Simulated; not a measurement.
# TaC (Fm-3m) at temperature and pressure, part 2 of 3

Wanted: expansion, heat capacity and stiffness of TaC along isobars.

DFT RPBE, scalar-relativistic, plane waves, PAW.

So far. Step 2 (A first coarse run): The start is under 11 GPa at this level and looks like a metal on this mesh.

The database entry behind the starting cell differs from later determinations by our own check (0.1 to 0.3 % short, probably kX units), so it need not match the best structure at ambient conditions.

### Step 5. Relaxing to small residual forces and stress

The thresholds are tightened for a last relaxation ahead of the phonons, and where mesh or smearing change with them the cell follows.

Contents of input.yaml:

```yaml
crystal:
  lattice:
    - [0.0, 2.2474797321, 2.2474797321]
    - [2.2474797321, 0.0, 2.2474797321]
    - [2.2474797321, 2.2474797321, 0.0]
  atoms:
    - { symbol: Ta, position: [0.0, 0.0, 0.0] }
    - { symbol: C, position: [0.5, 0.5, 0.5] }
kpoints:
  mp_grid: { grid: [16, 16, 16] }
hamiltonian:
  xc: rpbe
scf:
  occupations: { method: methfessel_paxton, width: 0.2 }
output:
  forces: true
  stress: true
  eigenvalues: true
relax:
  adjacent_minimum: "off"
  f_tol: 0.001
  max_steps: 60
  cell: { stress_tol: 0.01 }
```

The run is started by

```sh
$ dft run input.yaml --threads 4 --pin off --max-ram 8192MiB --backend cpu --events-out ev --progress --plain --runs-dir out
```

Numbers of over 12 decimals in the logs are rounded to 6 here.

Log:

```text
[...]
Crystal: 2 atoms, lattice volume = 22.705 Å³
Basis set: ecut = 420 eV, 459 PW (Γ), exchange–correlation on 48×48×48 points (8 copies of the dense FFT grid, shifted against one another)
Bands: 13, of which v1, the nominal top of the filled ones, is band 9 counted from 1 (8 counted from 0)
Symmetry: 48 space group operations
[...]
k-points: 145 of 4096
[...]
k-point 144: bands = [... 5 lower, 14.3743, 14.6194, 14.6194, 21.1327, 21.1327, 23.5290, 24.3435, 25.6440]
--- Relaxed structure (3 steps of the walk, 3 accepted, 1 SCFs on fresh bases) ---
[...]
cell:  # Å, volume = 22.7029 Å³
    - [0, 2.247419, 2.247419]
    - [2.247419, 0, 2.247419]
    - [2.247419, 2.247419, 0]
  atoms:
    - { symbol: Ta, position: [0, 0, 0] }
    - { symbol: C, position: [0.5, 0.5, 0.5] }
[key lines of the parts left out:]
SCF converged after 5 iterations
Free energy (F): -10198.172798 eV
Fermi energy:    19.552909 eV
P = ⅓ Tr σ = -0.0002 GPa (-0.002 kbar)
```

Elapsed: 2.6 s, on 4 threads of Arm Neoverse V2, shared host; peak memory 0.34 GiB.

Little changed from the start: no atom moved by 0.005 Å and no cell edge by 0.1 %.

This step gave:

* pressure: -2.23e-4 GPa

The residual pressure is -2.2e-4 GPa, small enough for phonons.

### Step 6. Relaxation under pressure, pressure 2 GPa

The study at pressure needs a start near its own equilibrium, so the cell is first relaxed to that pressure.

input.yaml, the sections that differ from step 5:

```yaml
crystal:
  lattice:
    - [0.0, 2.247418617, 2.247418617]
    - [2.247418617, 0.0, 2.247418617]
    - [2.247418617, 2.247418617, 0.0]
  atoms:
    - { symbol: Ta, position: [0.0, 0.0, 0.0] }
    - { symbol: C, position: [0.5, 0.5, 0.5] }
relax:
  adjacent_minimum: "off"
  f_tol: 0.001
  max_steps: 60
  cell: { stress_tol: 0.05, p_target: 2.0 }
# kpoints, hamiltonian, scf, output: as in step 5
```

Log:

```text
[...]
Crystal: 2 atoms, lattice volume = 22.703 Å³
Basis set: ecut = 420 eV, 459 PW (Γ), exchange–correlation on 48×48×48 points (8 copies of the dense FFT grid, shifted against one another)
Bands: 13, of which v1, the nominal top of the filled ones, is band 9 counted from 1 (8 counted from 0)
Symmetry: 48 space group operations
[...]
k-points: 145 of 4096
[...]
k-point 144: bands = [... 5 lower, 14.4800, 14.7334, 14.7334, 21.2763, 21.2763, 23.7002, 24.5252, 25.8431]
--- Relaxed structure (3 steps of the walk, 3 accepted, 1 SCFs on fresh bases) ---
[...]
cell:  # Å, volume = 22.5620 Å³
    - [0, 2.242758, 2.242758]
    - [2.242758, 0, 2.242758]
    - [2.242758, 2.242758, 0]
  atoms:
    - { symbol: Ta, position: [0, 0, 0] }
    - { symbol: C, position: [0.5, 0.5, 0.5] }
[key lines of the parts left out:]
SCF converged after 4 iterations
Free energy (F): -10198.171943 eV
Fermi energy:    19.684037 eV
P = ⅓ Tr σ = 1.9743 GPa (19.743 kbar)
```

Elapsed: 2.7 s, on 4 threads; peak memory 0.34 GiB.

The steps of the relaxation:

```csv
step,energy less that of the first step (eV),largest force component (eV/Å),pressure (GPa),volume (Å³)
1,0.0000,0.0000,0.00,22.70
2,0.0020,0.0000,3.33,22.47
3,0.0006,0.0000,1.99,22.56
4*,0.0009,0.0000,1.97,22.56
```

Relaxation steps marked * repeat the geometry before them on a plane-wave basis chosen anew for their cell, so energy and pressure can jump there.

Forces are held to the 48 operations that the run works with; a distortion that breaks them can't arise in this run.

```csv
"conventional cell, symmetrised",before,after,change
a (Å),4.495,4.486,-0.2 %
b (Å),4.495,4.486,-0.2 %
c (Å),4.495,4.486,-0.2 %
volume (Å³/atom),11.35,11.28,-0.6 %
```

Final coordinates:

```cif
data_structure
_symmetry_space_group_name_H-M 'P 1'
_symmetry_Int_Tables_number 1
_cell_length_a 3.1717
_cell_length_b 3.1717
_cell_length_c 3.1717
_cell_angle_alpha 60.000
_cell_angle_beta 60.000
_cell_angle_gamma 60.000
_cell_volume 22.56
loop_
_atom_site_label
_atom_site_type_symbol
_atom_site_fract_x
_atom_site_fract_y
_atom_site_fract_z
_atom_site_occupancy
Ta1 Ta 0.00000 0.00000 0.00000 1
C2 C 0.50000 0.50000 0.50000 1
```

Numbers from this step:

* pressure: 1.974 GPa
* volume per atom: 11.28 Å³

### Step 7. The quasi-harmonic study, pressure 2 GPa

The study relaxes the crystal at several strains, solves the phonons on some of them and minimises the free energy at each temperature (static energy, vibrations, the electrons in a metal, and PV under a set pressure); the q-mesh sets how far the force constants reach.

input.yaml, the sections that differ from step 6:

```yaml
crystal:
  lattice:
    - [0.0, 2.242758273, 2.242758273]
    - [2.242758273, 0.0, 2.242758273]
    - [2.242758273, 2.242758273, 0.0]
  atoms:
    - { symbol: Ta, position: [0.0, 0.0, 0.0] }
    - { symbol: C, position: [0.5, 0.5, 0.5] }
output:
  eigenvalues: true
phonons:
  method: dfpt
  qmesh: [4, 4, 4]
  temperatures: { t_max: 1200.0, t_step: 50 }
  thermal_expansion: { pressure: 2.0 }
# kpoints, hamiltonian, scf: as in step 6
# relax: removed
```

Log:

```text
[...]
Crystal: 2 atoms, lattice volume = 22.562 Å³
Basis set: ecut = 487.2 eV, 537 PW (Γ), exchange–correlation on 48×48×48 points (8 copies of the dense FFT grid, shifted against one another)
Bands: 13, of which v1, the nominal top of the filled ones, is band 9 counted from 1 (8 counted from 0)
Symmetry: 48 space group operations
[...]
k-points: 145 of 4096
[...]
SCF iter   1: F=—  HF=-10198.174431 eV  |F-HF|=—  |Δ(HF+E_count)|=         —  Δρ=2.81e-3  dr2=7.49e-4  ethr=1.77e-3  ⟨swp⟩=5.2  Hψ=9438  notcnv=0
[...]
SCF iter   7: F=-10198.174600 eV  HF=-10198.174600 eV  |F-HF|=5.46e-12  |Δ(HF+E_count)|=  2.73e-11  S|Δr|=    0.00e0  Δρ=1.67e-7  dr2=2.68e-12  ethr=1.00e-12  ⟨swp⟩=6.7  Hψ=8277  notcnv=0
SCF 1 converged in 7 iterations: F = -10198.174600 eV  dr2 = 2.68e-12
[...]
relax step   1: F+E_penalty+E_count = -10198.17459980 eV  Δ(F+E_penalty+E_count) = +0.000e0 eV  max|allowed force component| = 2.143e-29 eV/Å  Δτ_max = 0.0000 Å  (7 SCF iters, accepted)
SCF converged after 7 iterations
[...]
Free energy (F): -10198.174600 eV
[...]
Internal energy: -10198.177862 eV  (E = F + TS)
E sigma→0 (E₀):  -10198.175415 eV
Entropy (-TS):   0.003263 eV (1.631 meV/atom)
Fermi energy:    19.683608 eV
[...]
--- Stress (GPa, compression-positive) ---
        1.935803      -0.000000       0.000000
        0.000000       1.935803       0.000000
        0.000000       0.000000       1.935803
  P = ⅓ Tr σ = 1.9358 GPa (19.358 kbar)
--- Band table (eV; the first three rows and the last of 145) ---
  k-point 0: bands = [... 5 lower, 18.4095, 18.4095, 18.4095, 19.2078, 19.2078, 19.2078, 20.3354, 20.3354]
  k-point 1: bands = [... 5 lower, 17.8030, 18.1404, 18.1404, 18.8757, 18.8757, 19.5744, 21.1499, 21.1499]
  k-point 2: bands = [... 5 lower, 16.7730, 17.2766, 17.2766, 19.0553, 19.0553, 19.9821, 22.4635, 22.4635]
  k-point 144: bands = [... 5 lower, 14.4799, 14.7332, 14.7332, 21.2758, 21.2758, 23.7002, 24.5249, 25.8434]
── thermal expansion: 3 new cells, 3 in all ──
thermal expansion: relaxation of cell 2
thermal expansion: relaxation of cell 3
── thermal expansion: 2 new cells, 5 in all ──
thermal expansion: relaxation of cell 4
thermal expansion: lower-state search of cell 4
thermal expansion: electrons of cell 4
thermal expansion: phonons of cell 4
thermal expansion, phonons of cell 4: automatic band count: the SCF goes on with 17 bands, as 13 were too few: they end inside the smearing window of the response
thermal expansion: relaxation of cell 5
thermal expansion: electrons of cell 1
thermal expansion: electrons of cell 2
thermal expansion: electrons of cell 3
thermal expansion: electrons of cell 5
thermal expansion: phonons of cell 5
[...]
── thermal expansion: 5 new cells, 10 in all ──
thermal expansion: relaxation of cell 6
thermal expansion: relaxation of cell 7
thermal expansion: relaxation of cell 8
thermal expansion: relaxation of cell 9
thermal expansion: relaxation of cell 10
thermal expansion: electrons of cell 6
thermal expansion: electrons of cell 7
thermal expansion: electrons of cell 8
thermal expansion: electrons of cell 9
thermal expansion: electrons of cell 10
thermal expansion: phonons of cell 6
[...]
thermal expansion: phonons of cell 7
[...]
--- Relaxed structure (1 steps of the walk, 1 accepted, 0 SCFs on fresh bases) ---
  F+E_penalty+E_count = -10198.17459980 eV   max|allowed force component| = 2.143e-29 eV/Å
  atoms:
    - { symbol: Ta, position: [0.0, 0.0, 0.0] }
    - { symbol: C, position: [0.500000, 0.500000, 0.500000] }
--- Thermal expansion: 10 cells in 3 rounds, 2 GPa ---
  no lower state was reached at cell 4; its state was not examined: fill_not_monotonic
  without vibrations: a 3.17153, b 3.17153, c 3.17153 Å, V 22.5575 Å³, B 321.31 GPa
  at 0 K: a 3.17710, b 3.17710, c 3.17710 Å, V 22.6765 Å³, B 315.83 GPa
  zero-point expansion: a +0.176, b +0.176, c +0.176, V +0.528 %
      T/K        a/Å        b/Å        c/Å       V/Å³ | expansion of a, b, c, V (1e-6/K)   | that of V in the mean from 25 °C | C_P, C_V (J/mol K of the cell) | B_T, B_S (GPa)
     0.00    3.17710    3.17710    3.17710    22.6765 |    0.00    0.00    0.00    0.00 |   11.24 |     0.000     0.000 |   315.83   315.83
   150.00    3.17818    3.17818    3.17818    22.6998 |    4.21    4.21    4.21   12.64 |   15.70 |    24.787    24.684 |   313.00   314.30
   298.15    3.18065    3.18065    3.18065    22.7527 |    6.09    6.09    6.09   18.28 |       - |    38.058    37.638 |   307.66   311.09
   400.00    3.18276    3.18276    3.18276    22.7979 |    6.84    6.84    6.84   20.52 |   19.50 |    43.081    42.380 |   303.43   308.45
   550.00    3.18620    3.18620    3.18620    22.8720 |    7.54    7.54    7.54   22.61 |   20.82 |    47.213    46.063 |   296.77   304.18
   700.00    3.18993    3.18993    3.18993    22.9524 |    8.03    8.03    8.03   24.10 |   21.84 |    49.623    47.994 |   289.73   299.56
   850.00    3.19388    3.19388    3.19388    23.0378 |    8.46    8.46    8.46   25.39 |   22.70 |    51.314    49.168 |   282.34   294.67
  1000.00    3.19804    3.19804    3.19804    23.1279 |    8.88    8.88    8.88   26.64 |   23.49 |    52.687    49.974 |   274.60   289.51
  1150.00    3.20240    3.20240    3.20240    23.2227 |    9.31    9.31    9.31   27.92 |   24.25 |    53.925    50.584 |   266.50   284.10
  1200.00    3.20390    3.20390    3.20390    23.2554 |    9.46    9.46    9.46   28.37 |   24.50 |    54.326    50.759 |   263.72   282.25
  the static fit leaves 0.000 meV an atom of the energies and, of the stresses, 0.000 GPa of each cell's largest along a strain (root mean squares over the cells), whose Pulay part it has at -0.008 GPa
  vibrations' free energy: its fit passes through its cells
  the electrons' free energy at temperature is in it; its fit leaves 0.0001 meV an atom at the most
  free energies summed between the sampled wave vectors
  estimated error of the fitted expansion in any direction: up to 0.017e-6/K, at 1200 K, with few degrees of freedom (an estimate, not a bound: it was exceeded on models of known expansion)
  by sums over the sampled wave vectors an expansion of the volume parts by up to 0.64e-6/K
  by a static energy of one degree less an expansion of the volume parts by up to 0.02e-6/K
```

The job ended after 21 min (4 threads; peak memory 3.7 GiB).

This step gave:

| Item | Value |
| --- | --- |
| pressure | 1.936 GPa |
| volume expansion coefficient at 298 K | 18.27 1e-6/K |
| C_P at 298 K | 19.03 J/mol-atom/K |
| entropy at 298 K | 21.64 J/mol-atom/K |
| isothermal bulk modulus at 298 K | 307.7 GPa |
| Grüneisen parameter at 298 K | 2.047 |
| volume at 298 K | 11.38 Å³/atom |
| principal linear expansion coefficients at 298 K | 6.092, 6.092, 6.092 1e-6/K |

Strained cells of the study; zero-point energy where phonons were solved; the pressures are stresses at a fixed cutoff and can carry an offset from the finite basis. Expansion cells, by row:

```csv
cell,|a| (Å),|b| (Å),|c| (Å),V (Å³/atom),E - E_lowest (meV/atom),"pressure, compression positive (GPa)",gap (eV),zero-point energy (meV/atom)
1,3.172,3.172,3.172,11.28,0.001,1.927,-,-
2,3.197,3.197,3.197,11.55,3.051,-5.371,-,-
3,3.147,3.147,3.147,11.01,9.792,9.995,-,-
4,3.172,3.172,3.172,11.28,0,1.924,-,68.61
5,3.188,3.188,3.188,11.45,0.452,-2.73,-,66.84
6,3.2,3.2,3.2,11.58,4.107,-6.107,-,65.48
7,3.214,3.214,3.214,11.74,11.77,-9.792,-,63.91
8,3.14,3.14,3.14,10.95,14.36,12.15,-,-
9,3.156,3.156,3.156,11.11,4.579,6.881,-,-
10,3.235,3.235,3.235,11.97,29.97,-14.93,-,-
```

Quasi-harmonic; a, b, c are the run's own cell vectors. Expansion, by row:

```csv
T (K),a (Å),b (Å),c (Å),alpha (deg),beta (deg),gamma (deg),cell volume (Å³/cell),alpha_a (1e-6/K),alpha_b (1e-6/K),alpha_c (1e-6/K),alpha_V (1e-6/K),C_P (J/mol-atom/K),C_V (J/mol-atom/K),S (J/mol-atom/K),B_T (GPa),B_S (GPa),Grueneisen,extrapolation,fit error (1e-6/K)
0,3.177,3.177,3.177,60,60,60,22.68,0,0,0,0,0,0,0,315.8,315.8,-,0,0
50,3.177,3.177,3.177,60,60,60,22.68,1.59,1.59,1.59,4.76,4.336,4.334,1.622,315.5,315.7,2.366,0,0
100,3.178,3.178,3.178,60,60,60,22.69,3.33,3.33,3.33,9.98,9.494,9.473,6.483,314.4,315.1,2.263,0,0
150,3.178,3.178,3.178,60,60,60,22.7,4.21,4.21,4.21,12.64,12.39,12.34,10.9,313,314.3,2.19,0,0
200,3.179,3.179,3.179,60,60,60,22.72,4.96,4.96,4.96,14.89,15.03,14.94,14.83,311.4,313.3,2.123,0,0
250,3.18,3.18,3.18,60,60,60,22.73,5.6,5.6,5.6,16.8,17.3,17.15,18.44,309.5,312.2,2.076,0,0
298.1,3.181,3.181,3.181,60,60,60,22.75,6.09,6.09,6.09,18.28,19.03,18.82,21.64,307.7,311.1,2.047,0,0
300,3.181,3.181,3.181,60,60,60,22.75,6.11,6.11,6.11,18.33,19.09,18.88,21.75,307.6,311.1,2.046,0,0
350,3.182,3.182,3.182,60,60,60,22.78,6.51,6.51,6.51,19.54,20.47,20.19,24.81,305.5,309.8,2.028,0,0.01
400,3.183,3.183,3.183,60,60,60,22.8,6.84,6.84,6.84,20.52,21.54,21.19,27.61,303.4,308.4,2.017,0,0.01
450,3.184,3.184,3.184,60,60,60,22.82,7.11,7.11,7.11,21.32,22.38,21.96,30.2,301.3,307.1,2.01,0,0.01
500,3.185,3.185,3.185,60,60,60,22.85,7.34,7.34,7.34,22.01,23.05,22.56,32.59,299,305.6,2.007,0,0.01
550,3.186,3.186,3.186,60,60,60,22.87,7.54,7.54,7.54,22.61,23.61,23.03,34.82,296.8,304.2,2.006,0,0.01
600,3.187,3.187,3.187,60,60,60,22.9,7.72,7.72,7.72,23.15,24.07,23.42,36.89,294.5,302.7,2.007,0,0.01
650,3.189,3.189,3.189,60,60,60,22.93,7.88,7.88,7.88,23.64,24.46,23.73,38.84,292.1,301.1,2.009,0,0.01
700,3.19,3.19,3.19,60,60,60,22.95,8.03,8.03,8.03,24.1,24.81,24,40.66,289.7,299.6,2.011,0,0.01
750,3.191,3.191,3.191,60,60,60,22.98,8.18,8.18,8.18,24.54,25.12,24.22,42.38,287.3,298,2.014,0,0.01
800,3.193,3.193,3.193,60,60,60,23.01,8.32,8.32,8.32,24.97,25.4,24.41,44.01,284.8,296.3,2.018,0,0.01
850,3.194,3.194,3.194,60,60,60,23.04,8.46,8.46,8.46,25.39,25.66,24.58,45.56,282.3,294.7,2.023,0,0.01
900,3.195,3.195,3.195,60,60,60,23.07,8.6,8.6,8.6,25.81,25.9,24.73,47.03,279.8,293,2.028,0,0.01
950,3.197,3.197,3.197,60,60,60,23.1,8.74,8.74,8.74,26.22,26.13,24.87,48.44,277.2,291.3,2.033,0,0.01
1000,3.198,3.198,3.198,60,60,60,23.13,8.88,8.88,8.88,26.64,26.34,24.99,49.79,274.6,289.5,2.039,0,0.01
1050,3.199,3.199,3.199,60,60,60,23.16,9.02,9.02,9.02,27.06,26.55,25.1,51.08,271.9,287.7,2.044,0,0.01
1100,3.201,3.201,3.201,60,60,60,23.19,9.16,9.16,9.16,27.49,26.76,25.2,52.32,269.2,285.9,2.051,0,0.01
1150,3.202,3.202,3.202,60,60,60,23.22,9.31,9.31,9.31,27.92,26.96,25.29,53.51,266.5,284.1,2.057,0,0.01
1200,3.204,3.204,3.204,60,60,60,23.26,9.46,9.46,9.46,28.37,27.16,25.38,54.66,263.7,282.2,2.064,0,0.02
```

The expansion coefficient by temperature; values in 1e-6/K:

```csv
temperature (K),volume,principal 1
0,0,0
50,4.76,1.59
150,12.6,4.21
200,14.9,4.96
298,18.3,6.09
300,18.3,6.11
400,20.5,6.84
450,21.3,7.11
550,22.6,7.54
600,23.1,7.72
700,24.1,8.03
750,24.5,8.18
850,25.4,8.46
900,25.8,8.6
1000,26.6,8.88
1050,27.1,9.02
1150,27.9,9.31
1200,28.4,9.46
```

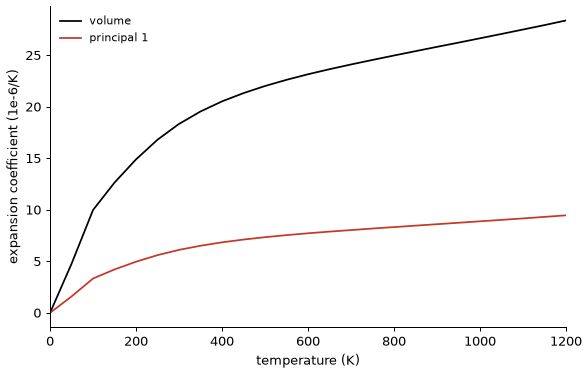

Expansion coefficient, plotted against temperature.

At 298 K the volume expansion is 18.3 × 10⁻⁶/K and B_T is 308 GPa. The program raised the cutoff to 487.2 eV by itself: with no cutoff typed, the study takes about 1.16 times the default for its relaxations and scales it with the volume for the phonons.

### Step 8. Relaxation under pressure, pressure 10 GPa

The study at pressure needs a start near its own equilibrium, so the cell is first relaxed to that pressure.

input.yaml, the sections that differ from step 7:

```yaml
crystal:
  lattice:
    - [0.0, 2.247418617, 2.247418617]
    - [2.247418617, 0.0, 2.247418617]
    - [2.247418617, 2.247418617, 0.0]
  atoms:
    - { symbol: Ta, position: [0.0, 0.0, 0.0] }
    - { symbol: C, position: [0.5, 0.5, 0.5] }
output:
  forces: true
  stress: true
  eigenvalues: true
relax:
  adjacent_minimum: "off"
  f_tol: 0.001
  max_steps: 60
  cell: { stress_tol: 0.05, p_target: 10.0 }
# kpoints, hamiltonian, scf: as in step 7
# phonons: removed
```

Log:

```text
[...]
Crystal: 2 atoms, lattice volume = 22.703 Å³
Basis set: ecut = 420 eV, 459 PW (Γ), exchange–correlation on 48×48×48 points (8 copies of the dense FFT grid, shifted against one another)
Bands: 13, of which v1, the nominal top of the filled ones, is band 9 counted from 1 (8 counted from 0)
Symmetry: 48 space group operations
[...]
k-points: 145 of 4096
[...]
k-point 144: bands = [... 5 lower, 14.8889, 15.1756, 15.1756, 21.8307, 21.8307, 24.3621, 25.2280, 26.6140]
--- Relaxed structure (5 steps of the walk, 5 accepted, 2 SCFs on fresh bases) ---
[...]
cell:  # Å, volume = 22.0319 Å³
    - [0, 2.225056, 2.225056]
    - [2.225056, 0, 2.225056]
    - [2.225056, 2.225056, 0]
  atoms:
    - { symbol: Ta, position: [0, 0, 0] }
    - { symbol: C, position: [0.5, 0.5, 0.5] }
[key lines of the parts left out:]
SCF converged after 4 iterations
Free energy (F): -10198.152402 eV
Fermi energy:    20.190029 eV
P = ⅓ Tr σ = 9.9999 GPa (99.999 kbar)
```

The job ended after 4.5 s (4 threads; peak memory 0.35 GiB; 16 s of CPU time).

The steps of the relaxation:

```csv
step,energy less that of the first step (eV),largest force component (eV/Å),pressure (GPa),volume (Å³)
1,0.0000,0.0000,0.00,22.70
2,0.0608,0.0000,18.26,21.55
3,0.0179,0.0000,9.64,22.06
4,0.0191,0.0000,9.99,22.04
5*,0.0201,0.0000,9.93,22.04
6,0.0204,0.0000,10.00,22.03
7*,0.0204,0.0000,10.00,22.03
```

Relaxation steps marked * repeat the geometry before them on a plane-wave basis chosen anew for their cell, so energy and pressure can jump there.

Forces are held to the 48 operations that the run works with; a distortion that breaks them can't arise in this run.

```csv
"conventional cell, symmetrised",before,after,change
a (Å),4.495,4.450,-1.0 %
b (Å),4.495,4.450,-1.0 %
c (Å),4.495,4.450,-1.0 %
volume (Å³/atom),11.35,11.02,-3.0 %
```

The relaxed structure:

```cif
data_structure
_symmetry_space_group_name_H-M 'P 1'
_symmetry_Int_Tables_number 1
_cell_length_a 3.1467
_cell_length_b 3.1467
_cell_length_c 3.1467
_cell_angle_alpha 60.000
_cell_angle_beta 60.000
_cell_angle_gamma 60.000
_cell_volume 22.03
loop_
_atom_site_label
_atom_site_type_symbol
_atom_site_fract_x
_atom_site_fract_y
_atom_site_fract_z
_atom_site_occupancy
Ta1 Ta 0.00000 0.00000 0.00000 1
C2 C 0.50000 0.50000 0.50000 1
```

This step gave:

```
pressure        : 10.000 GPa
volume per atom : 11.02 Å³
```

(Continued in part 3 of 3.)

[Logs are printed without paths, hosts, clocks, repeated set-up lines and the standing remarks that a program may print on its own settings, such as how far it seeks lower states.]

[Hosts, paths, dates, database ids (printed as entryN), source tags and the programs' standing remarks are cut or masked in the printed files.]

[A step with changed settings may run another functional than the one named; its input shows which.]
